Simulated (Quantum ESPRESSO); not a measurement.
## BP (F-43m): phonons by linear response

How does BP (F-43m) vibrate, and is this structure a minimum?

Calculated with Quantum ESPRESSO 7.5; DFT LDA, scalar-relativistic, plane waves, PseudoDojo norm-conserving pseudopotentials.

**Measured values to reproduce.**

“Thermal expansion coefficients of high thermal conducting BAs and BP materials” (2019, arxiv:1906.04101) reports for BP, zinc blende, by single-crystal XRD (Mo K-alpha) (metal-flux-grown single crystal, 100 K): lattice constant a (cubic a at 100 K) 4.5383 ± 0.0008 Å.

“Boron phosphide under pressure: in situ study by Raman scattering and X-ray diffraction” (2015, arxiv:1505.05714) reports for BP, zinc blende, by Raman scattering, 514.5 nm, backscattering (synthetic BP; powder or crystal not specified, 300 K): Raman mode (TO at Gamma (T2), ambient spectrum) 794 cm⁻¹ [very weak band; the pressure fit in the same paper quotes about 797 cm-1].

Most raw output is cut from this account.

### 1. The starting structure

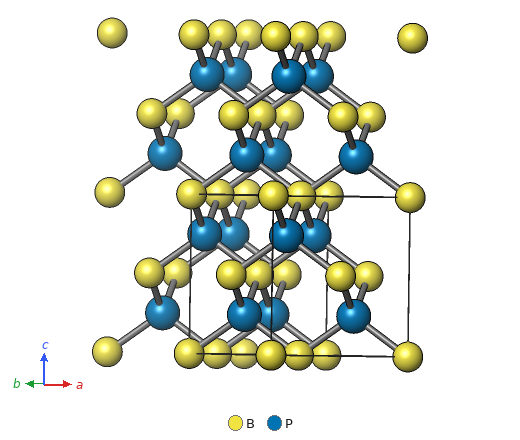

Start, viewed slightly off an axis; boron yellow, phosphorus blue. 1×2×2 cells are drawn. This picture shows the conventional cell, with its axes. Bonds to atoms that aren't drawn are left out. Some periodic images of atoms are drawn too.

### 2. A first look

Before anything dear is run, a loose run with smearing shows whether this is a metal and how far the cell is from rest.

probe.in reads:

```
&CONTROL
  calculation = 'scf'
  prefix      = 'x'
  outdir      = './tmp'
  pseudo_dir  = './pseudo'
  tprnfor     = .true.
  tstress     = .true.
  verbosity   = 'high'
/
&SYSTEM
  ibrav       = 2
  celldm(1)   = 8.57557715
  nat         = 2
  ntyp        = 2
  ecutwfc     = 76.0
  occupations = 'smearing'
  smearing    = 'gaussian'
  degauss     = 0.01
/
&ELECTRONS
  conv_thr         = 1.0d-07
  mixing_beta      = 0.7
  electron_maxstep = 100
/
ATOMIC_SPECIES
 B      10.8100  B.upf
 P      30.9738  P.upf
ATOMIC_POSITIONS crystal
 B      0.000000000   0.000000000   0.000000000
 P      0.250000000   0.250000000   0.250000000
K_POINTS automatic
 6 6 6 0 0 0
```

The run is started by

```bash
$ OMP_NUM_THREADS=1 mpirun -n 4 pw.x -nk 4 -in probe.in > probe.out
```

The job ended after 1.7 s (4 MPI ranks of Arm Neoverse V2, shared host; 6.1 s of CPU time).

This step gave:

* volume per atom: 11.68 Å³
* pressure: -5.466 GPa
* gap on the k-mesh: 1.315 eV

A gap of 1.3 eV opens on this mesh, so the crystal is taken as an insulator; the start stands at -5.5 GPa.

### 3. Relaxation

The relaxation runs at a cutoff a fifth above that of the response, since stress converges more slowly with the basis than frequencies do. Forces and stress are brought to rest with tight thresholds.

relax.in reads:

```
&CONTROL
  calculation   = 'vc-relax'
  prefix        = 'x'
  outdir        = './tmp'
  pseudo_dir    = './pseudo'
  tprnfor       = .true.
  tstress       = .true.
  forc_conv_thr = 2.0d-05
  etot_conv_thr = 1.0d-07
  nstep         = 40
/
&SYSTEM
  ibrav       = 2
  celldm(1)   = 8.57557715
  nat         = 2
  ntyp        = 2
  ecutwfc     = 91
  occupations = 'fixed'
  nbnd        = 6
/
&ELECTRONS
  conv_thr         = 1.0d-11
  mixing_beta      = 0.7
  electron_maxstep = 100
/
&IONS
/
&CELL
  press_conv_thr = 0.2
/
ATOMIC_SPECIES
 B      10.8100  B.upf
 P      30.9738  P.upf
ATOMIC_POSITIONS crystal
 B      0.000000000   0.000000000   0.000000000
 P      0.250000000   0.250000000   0.250000000
K_POINTS automatic
 10 10 10 0 0 0
```

The run is started by

```bash
$ OMP_NUM_THREADS=1 mpirun -n 4 pw.x -nk 4 -in relax.in > relax.out
```

Wall time 16 s (4 MPI ranks); 64 s of CPU time.

The steps of the relaxation:

```csv
step,energy less that of the first step (eV),largest force (eV/Å),pressure (GPa),volume (Å³)
1,0.0000,0.0000,-5.55,23.36
2,-0.0135,0.0000,-0.94,22.71
3,-0.0138,0.0000,0.04,22.58
4,-0.0138,0.0000,0.00,22.59
5,-0.0138,0.0000,0.00,22.59
```

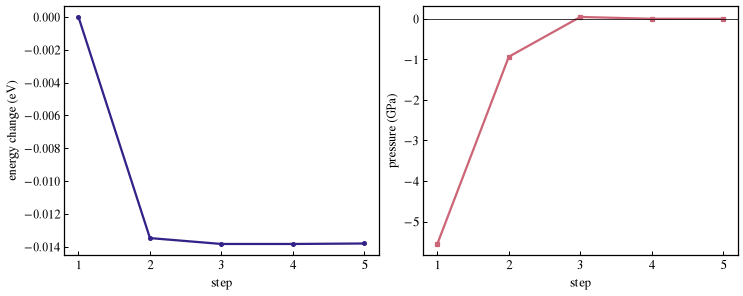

Energy and pressure along the relaxation.

```csv
"conventional cell, symmetrised",before,after,change
a (Å),4.538,4.487,-1.1 %
b (Å),4.538,4.487,-1.1 %
c (Å),4.538,4.487,-1.1 %
volume (Å³/atom),11.68,11.29,-3.3 %
```

The relaxed structure:

```
B P
1.0
    -2.24355    0.00000    2.24355
     0.00000    2.24355    2.24355
    -2.24355    2.24355    0.00000
B P
1 1
Direct
  0.00000 0.00000 0.00000
  0.25000 0.25000 0.25000
```

The last row of the table of steps is pw.x's closing run on a basis chosen anew for the final cell, so its energy can jump.

This step gave:

```yaml
volume_per_atom: 11.29 Å³
pressure: -0.001 GPa
gap_on_the_k_mesh: 1.163 eV
```

The volume changes by -3.3 % from the cell with which this run began.

### 4. Self-consistent run for the response

The response is built on this ground state, so it is converged far tighter than an energy would need. With a gap, occupations are fixed, which also allows the response to an electric field.

scf.in reads:

```
&CONTROL
  calculation = 'scf'
  prefix      = 'x'
  outdir      = './tmp'
  pseudo_dir  = './pseudo'
  tprnfor     = .true.
  tstress     = .true.
/
&SYSTEM
  ibrav       = 2
  celldm(1)   = 8.47937681
  nat         = 2
  ntyp        = 2
  ecutwfc     = 76.0
  occupations = 'fixed'
  nbnd        = 6
/
&ELECTRONS
  conv_thr         = 1.0d-12
  mixing_beta      = 0.7
  electron_maxstep = 100
/
ATOMIC_SPECIES
 B      10.8100  B.upf
 P      30.9738  P.upf
ATOMIC_POSITIONS crystal
 B      0.000000000   0.000000000   0.000000000
 P      0.250000000   0.250000000   0.250000000
K_POINTS automatic
 12 12 12 0 0 0
```

The run is started by

```bash
$ OMP_NUM_THREADS=1 mpirun -n 4 pw.x -nk 4 -in scf.in > scf.out
```

Run time: 5.2 s. Hardware: 4 MPI ranks.

Read from the output:

| Item | Value |
| --- | --- |
| pressure | -0.04600 GPa |
| gap on the k-mesh | 1.157 eV |

The cell stands at -0.046 GPa, close enough for phonons.

### 5. Phonons on a q mesh

Linear response treats each wavevector in the unit cell, with no supercell; the 4×4×4 mesh fixes the range of the force constants to be had.

ph.in reads:

```
phonons
&INPUTPH
  prefix = 'x'
  outdir = './tmp'
  fildyn = 'x.dyn'
  tr2_ph = 1.0d-18
  epsil  = .true.
  ldisp  = .true.
  nq1    = 4
  nq2    = 4
  nq3    = 4
/
```

The run is started by

```bash
$ OMP_NUM_THREADS=1 mpirun -n 4 ph.x -nk 4 -in ph.in > ph.out
```

Elapsed: 41 min, on 4 MPI ranks; 2.7 h of CPU time.

Numbers from this step:

```yaml
miss_of_the_charge_sum_rule: 0.003640 e
largest_acoustic_frequency_at_the_zone_centre_before_the_sum_rule: -0.57 cm⁻¹
highest_optical_zone_centre_mode_no_lo_to_term: 821.2 cm⁻¹
lowest_optical_zone_centre_mode: 821.2 cm⁻¹
mean_high_frequency_dielectric_constant: 9.159
largest_born_charge_in_size_third_of_the_trace: 0.6451 e
lowest_mode_on_the_q_mesh_acoustic_ones_at_the_zone_centre_apart: 179.0 cm⁻¹
```

Frequencies (cm⁻¹) at each irreducible wavevector; negative means imaginary. Frequencies by wavevector:

```csv
q (fractions),star,mode 1,mode 2,mode 3,mode 4,mode 5,mode 6
0 0 0,1,-0.57,-0.57,-0.57,821.2,821.2,821.2
0 0 0.25,8,179,179,352.2,795,795,810.6
0 0 -0.5,4,223.8,223.8,518,775.9,782.7,782.7
0 0.25 0.25,6,241.2,241.2,368.1,765.9,765.9,823.6
0 0.25 -0.5,24,284.8,367.8,465.3,718.4,747,805.6
0 0.25 -0.25,12,263,358.1,418.8,730.2,758.6,807.6
0 -0.5 -0.5,3,313,313,536.8,729.8,729.8,804.2
0.25 -0.5 -0.25,6,370.6,417.6,444.3,683.8,729.8,802.1
```

Born charge (rows field, columns displacement), before the sum rule (e), principal values of the symmetric part by kind of site:

```csv
atom,atoms with these values,low,middle,high,mean
B1,1,-0.6451,-0.6451,-0.6451,-0.6451
P2,1,0.6415,0.6415,0.6415,0.6415
```

In full for B1:

```
-0.6451  0.0000  0.0000
 0.0000 -0.6451  0.0000
 0.0000  0.0000 -0.6451
```

High-frequency dielectric tensor:

```
9.16 0.00 0.00
0.00 9.16 0.00
0.00 0.00 9.16
```

The acoustic modes at Γ come out as far as 0.6 cm⁻¹ from zero, where they should vanish, a small numerical error; the Born charges miss their sum rule by 0.0036 e, which is good.

### 6. Fourier transform to real space

The dynamical matrices of the mesh are Fourier-transformed to force constants in real space, after the long-range dipole part is taken out.

q2r.in reads:

```
&INPUT
  fildyn = 'x.dyn'
  zasr   = 'simple'
  flfrc  = 'x.fc'
/
```

The run is started by

```bash
$ q2r.x < q2r.in > q2r.out
```

The job ended after 0.54 s (1 thread).

### 7. Dispersion

From the force constants any wavevector is cheap; points of the mesh come back as solved, but for the sum rule and, in polar crystals, the LO-TO term at Γ; the rest is interpolation.

matdyn.in reads:

```
&INPUT
  asr              = 'simple'
  flfrc            = 'x.fc'
  flfrq            = 'x.freq'
  flvec            = 'x.modes'
  q_in_band_form   = .true.
  q_in_cryst_coord = .true.
/
8
  0.0000000   0.0000000   0.0000000  12  ! GAMMA
  0.0000000   0.5000000   0.5000000  12  ! X
  0.0000000   0.6250000   0.3750000   1  ! U
 -0.3750000   0.3750000   0.0000000  12  ! K
  0.0000000   0.0000000   0.0000000  12  ! GAMMA
  0.0000000   0.5000000  -0.0000000  12  ! L
 -0.2500000   0.5000000   0.2500000  12  ! W
  0.0000000   0.5000000   0.5000000   1  ! X
```

The run is started by

```bash
$ matdyn.x -in matdyn.in > matdyn.out
```

Wall time 0.54 s (1 thread).

Read from the output:

| Item | Value |
| --- | --- |
| lowest frequency on the path | 0 cm⁻¹ |

Matdyn.x, sum rule simple. Phonon branches along the path, in cm⁻¹:

```csv
point,branch 1,branch 2,branch 3,branch 4,branch 5,branch 6
Γ,0,0,0,821,821,829
X,313,313,537,730,730,804
U,310,405,480,692,734,809
jump to K,310,405,480,692,734,809
Γ,0,0,0,821,821,829
L,224,224,518,776,783,783
W,371,418,444,684,730,802
X,313,313,537,730,730,804
```

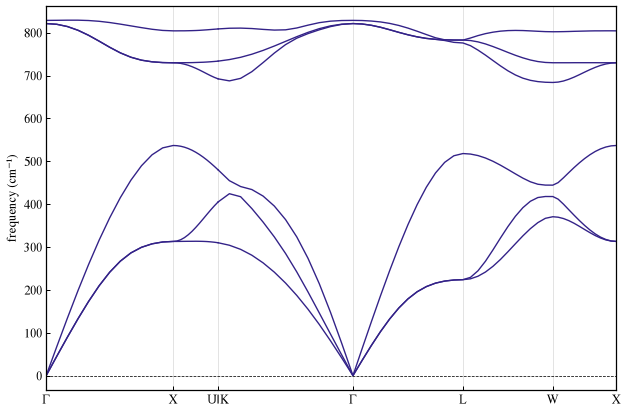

Phonon branches along the path.

All branches are real along the path.

### 8. Density of states

Sums over the zone need many more wavevectors than were solved, so the interpolation is sampled on a dense mesh.

matdyn.in reads:

```
&INPUT
  asr    = 'simple'
  flfrc  = 'x.fc'
  dos    = .true.
  fldos  = 'x.dos'
  nk1    = 17
  nk2    = 17
  nk3    = 17
  deltaE = 1.0
/
```

The run is started by

```bash
$ matdyn.x -in matdyn.in > matdyn.out
```

Elapsed: 8.1 s, on 1 thread.

This step gave:

```yaml
share_of_modes_beyond_3i_cm_minus1_on_the_dense_interpolated_mesh: 0
zero_point_energy_per_atom: 102.9 meV
heat_capacity_at_300_k: 14.46 J/(mol atoms K)
vibrational_entropy_at_300_k: 9.844 J/(mol atoms K)
```

The phonon density of states has structure finer than the step of the table below, so its rows give means over 50 cm⁻¹, whole bins alone (the curve runs from 0 to 830 cm⁻¹). Peaks (cm⁻¹: height): total 315.0: 0.0165, 735.0: 0.0329, 805.0: 0.124; B 735.0: 0.0272, 805.0: 0.109; P 315.0: 0.0135, 465.0: 0.0135, 735.0: 0.00572, 805.0: 0.0145.

Tetrahedra. Table of phonon density of states by wavenumber; means over each step; values in 1/cm⁻¹/cell:

```csv
wavenumber (cm⁻¹),total,B,P
50,1.1e-4,2.9e-5,7.8e-5
100,5.6e-4,1.4e-4,4.2e-4
150,0.00150,3.7e-4,0.00113
200,0.00400,9.3e-4,0.00307
250,0.00987,0.00214,0.00773
300,0.0134,0.00254,0.0108
350,0.00927,0.00148,0.00778
400,0.00672,9.2e-4,0.00580
450,0.00961,6.7e-4,0.00894
500,0.00488,1.8e-4,0.00471
550,1.1e-4,5.0e-7,1.1e-4
600,0,0,0
650,0,0,0
700,0.00856,0.00799,5.7e-4
750,0.0238,0.0194,0.00442
800,0.0272,0.0229,0.00430
```

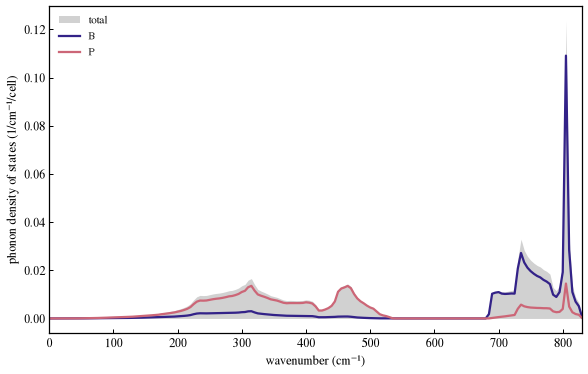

Phonon density of states against wavenumber.

Harmonic thermodynamic functions per atom, summed over the density of states scaled to three modes an atom; melting is ignored. Thermodynamic functions:

```csv
T (K),F_vib (meV/atom),S (J/mol-atom/K),C_V (J/mol-atom/K)
0,102.9,0,0
50,102.9,0.096,0.365
100,102.6,1.019,2.899
200,99.65,5.029,9.328
300,91.96,9.844,14.46
400,79.31,14.5,17.82
500,62.05,18.72,19.91
600,40.67,22.48,21.24
700,15.61,25.82,22.12
800,-12.73,28.82,22.73
900,-44.02,31.52,23.16
1000,-77.98,33.98,23.49
```

At 300 K the heat capacity has reached 58 % of the Dulong-Petit value.

### 9. Zone-centre analysis

A rigid shift of the crystal must cost nothing, but grids and finite bases break this; the acoustic sum rule is imposed before the matrix is diagonalised again. With Born charges the intensities follow, and the static dielectric tensor.

dynmat.in reads:

```
&INPUT
  fildyn = 'x.dyn1'
  asr    = 'simple'
  fileig = 'dynmat.eig'
  lperm  = .true.
/
```

The run is started by

```bash
$ dynmat.x -in dynmat.in > dynmat.out
```

Elapsed: 0.55 s, on 1 thread.

This step gave:

- mean static dielectric constant: 9.326

Unit eigenvectors of the mass-weighted matrix after the sum rule; no LO-TO term. The modes at Γ (shares of kinetic energy by element, %):

```csv
mode,frequency (cm⁻¹),symmetry,B %,P %
1,0.0,acoustic,26,74
2,0.0,acoustic,26,74
3,0.0,acoustic,26,74
4,821.2,T2,74,26
5,821.2,T2,74,26
6,821.2,T2,74,26
```

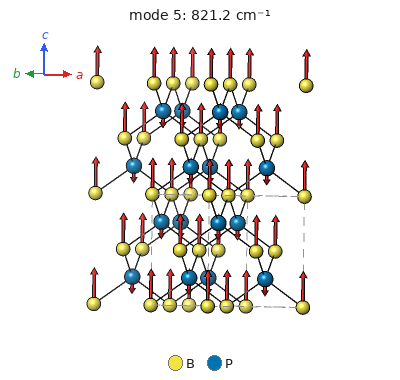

Displacement patterns of mode 5 at Γ; arrows are exaggerated. Bonds to atoms that aren't drawn are left out. 1×2×2 conventional cells are drawn. Some periodic images of atoms are drawn too.

Degenerate modes summed, no LO-TO term. Lines of the infrared spectrum (strongest = 100):

```csv
position (cm⁻¹),lines merged,label,"IR intensity, relative"
821,3,T2,100
```

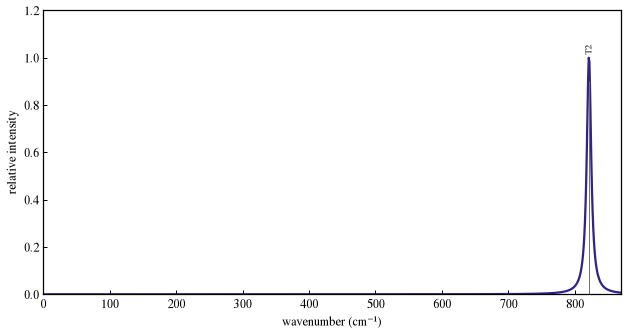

The infrared spectrum, broadened with Lorentzians of width 8 cm⁻¹; bars mark the lines.

Static dielectric tensor (ions relaxed, fixed cell):

```
9.33 0.00 0.00
0.00 9.33 0.00
0.00 0.00 9.33
```

The rule moves no optical mode by more than 0.1 cm⁻¹.

### 10. Sum rules set otherwise: a sum rule for molecules or wires on a crystal

This rule also removes rotations, which suits molecules and not a crystal; it is tried to see the harm.

dynmat.in reads:

```
&INPUT
  fildyn = 'x.dyn1'
  asr    = 'zero-dim'
  fileig = 'dynmat.eig'
  lperm  = .true.
/
```

The run is started by

```bash
$ dynmat.x -in dynmat.in > dynmat.out
```

The job ended after 0.54 s (1 thread).

The program raised no error, yet the settings are not those of a careful run.

The fault: a sum rule for molecules or wires on a crystal; 2 optical modes are projected out to zero frequency, as if they were rotations, and the static dielectric tensor is spoilt.

For a crystal the rule has to be 'simple' or 'crystal'.

Zone-centre frequencies as printed; negative means imaginary. Modes:

```csv
mode,frequency (cm⁻¹)
1,0
2,0
3,0
4,0
5,0
6,821.2
```

### 11. Modes along a direction of q (1 0 0)

A longitudinal polar mode sets up a macroscopic field that stiffens it; the term hangs on the direction from which q goes to zero.

dynmat.in reads:

```
&INPUT
  fildyn = 'x.dyn1'
  asr    = 'simple'
  fileig = 'dynmat.eig'
  q(1)   = 1.0
  q(2)   = 0.0
  q(3)   = 0.0
/
```

The run is started by

```bash
$ dynmat.x -in dynmat.in > dynmat.out
```

The job ended after 0.54 s (1 thread).

This step gave:

```
highest mode moved by the LO-TO term : 828.6 cm⁻¹
```

Zone-centre frequencies as printed; negative means imaginary. Modes:

```csv
mode,frequency (cm⁻¹)
1,0
2,0
3,0
4,821.2
5,821.2
6,828.6
```

The field moves one mode, from 821 to 829 cm⁻¹; the others stay.

### 12. The dispersion under another sum rule (asr crystal)

The sum rule corrects the force constants themselves, so it can shift branches at any wavevector, low ones most.

matdyn.in reads:

```
&INPUT
  asr              = 'crystal'
  flfrc            = 'x.fc'
  flfrq            = 'x.freq'
  flvec            = 'x.modes'
  q_in_band_form   = .true.
  q_in_cryst_coord = .true.
/
8
  0.0000000   0.0000000   0.0000000   8  ! GAMMA
  0.0000000   0.5000000   0.5000000   8  ! X
  0.0000000   0.6250000   0.3750000   1  ! U
 -0.3750000   0.3750000   0.0000000   8  ! K
  0.0000000   0.0000000   0.0000000   8  ! GAMMA
  0.0000000   0.5000000  -0.0000000   8  ! L
 -0.2500000   0.5000000   0.2500000   8  ! W
  0.0000000   0.5000000   0.5000000   1  ! X
```

The run is started by

```bash
$ matdyn.x -in matdyn.in > matdyn.out
```

The job ended after 0.55 s (1 thread).

At the labelled points the branches move by no more than 0.1 cm⁻¹.

### 13. What came out

| Quantity | Value |
| --- | --- |
| space group after relaxation | F-43m |
| volume per atom | 11.3 Å³ |
| gap on the k-mesh | 1.16 eV |
| highest optical zone-centre mode (no LO-TO term) | 821.2 cm⁻¹ |
| highest mode moved by the LO-TO term | 828.6 cm⁻¹ |
| mean high-frequency dielectric constant | 9.16 |
| largest Born charge in size (third of the trace) | 0.645 e |
| mean static dielectric constant | 9.33 |
| q mesh | 4×4×4 |
| lowest mode on the q mesh (acoustic ones at the zone centre apart) | 179.0 cm⁻¹ |
| zero-point energy per atom | 102.9 meV |
| heat capacity at 300 K | 14.5 J/(mol atoms K) |
| vibrational entropy at 300 K | 9.84 J/(mol atoms K) |
| imaginary modes on the q mesh | none |

**Reading.** BP (F-43m) is dynamically stable on the 4×4×4 mesh; its spectrum reaches 829 cm⁻¹. At the LDA level the optical modes of BP (F-43m) at the zone centre (no LO-TO term) lie at 821 cm⁻¹. Along the directions run, the highest mode that the macroscopic field moves lies at 829 cm⁻¹. Lattice motion raises the mean dielectric constant from 9.159 to 9.326. The Lyddane-Sachs-Teller relation holds: (ωLO/ωTO)² is 1.02 and ε₀/ε∞ is 1.02. These are harmonic frequencies at zero temperature: anharmonic shifts and linewidths and thermal expansion are left out.

Comparison with the measured values:

| quantity | measured | LDA PseudoDojo norm-conserving, Quantum ESPRESSO |
| --- | --- | --- |
| lattice constant a (Å) | 4.5383 | 4.487 (-1.1 %) |
| Raman mode, TO at Gamma (T2), ambient … (cm⁻¹) | 794 | 821 (+3.4 %) |

Measured values from arxiv:1906.04101 (2019) and arxiv:1505.05714 (2015).

**Verdict.** The lattice constant a is off by -1.1 %: fair agreement. The Raman mode is off by +3.4 %: fair agreement. The grades are ours: good and fair within 0.7 and 1.5 % for the lattice constant a and 3 and 7 % for the Raman mode. Zero-point motion and thermal expansion (measured at up to 300 K) are not in the computed lattice constants and Raman mode.

[Host names and launcher messages were left out of these logs when they were recorded.]

[Logs are printed without paths, hosts, clocks, repeated set-up lines and the standing remarks that a program may print on its own settings, such as how far it seeks lower states.]

[Hosts, paths, dates, database ids (printed as entryN), source tags and the programs' standing remarks are cut or masked in the printed files.]
